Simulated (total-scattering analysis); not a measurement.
# Bcc Mo on heating

432 atoms of bcc Mo were heated step by step at zero pressure. The method: classical molecular dynamics, 2NN MEAM potential (Wang, Kwon, Kim and Lee, npj Comput. Mater. 9, 60 (2023)). Each point is an average over 5.2 ps; the energy holds the mean potential energy and 3/2 kT of motion. The run at 3630 K is left out, neither a sound crystal nor a full liquid.

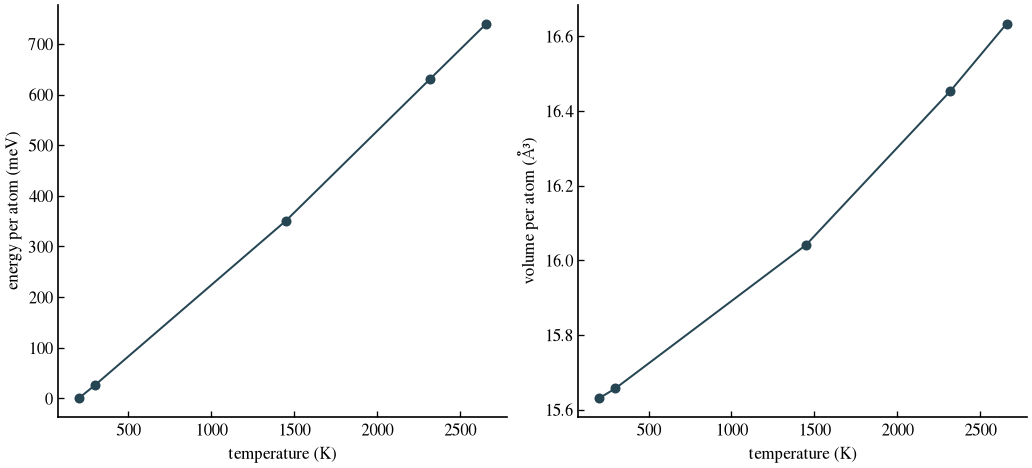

In the crystal the energy rises in a line that grows steeper with temperature. Up to 1450 K its slope is 3.26 k per atom (k is Boltzmann's constant). Classical mechanics gives 3 k for atoms on harmonic springs, half in motion and half in the springs: the rule of Dulong and Petit. The small difference comes from forces that aren't quite harmonic. Quantum effects, which this run leaves out, would lower it at low temperature. The volume per atom grows with it. A straight line up to 1450 K means a linear expansion coefficient of 7.0 × 10⁻⁶ per K (a third of the relative slope of the volume). That is this potential's value, not a measured one. None of the runs shown melted in its few picoseconds. A small perfect crystal without a surface can be heated well beyond its melting point before it melts.

The run (LAMMPS, dynamics of 29012 steps in all, Mo, 432 atoms) took 90 s on 1 thread of Arm Neoverse V2, shared host.
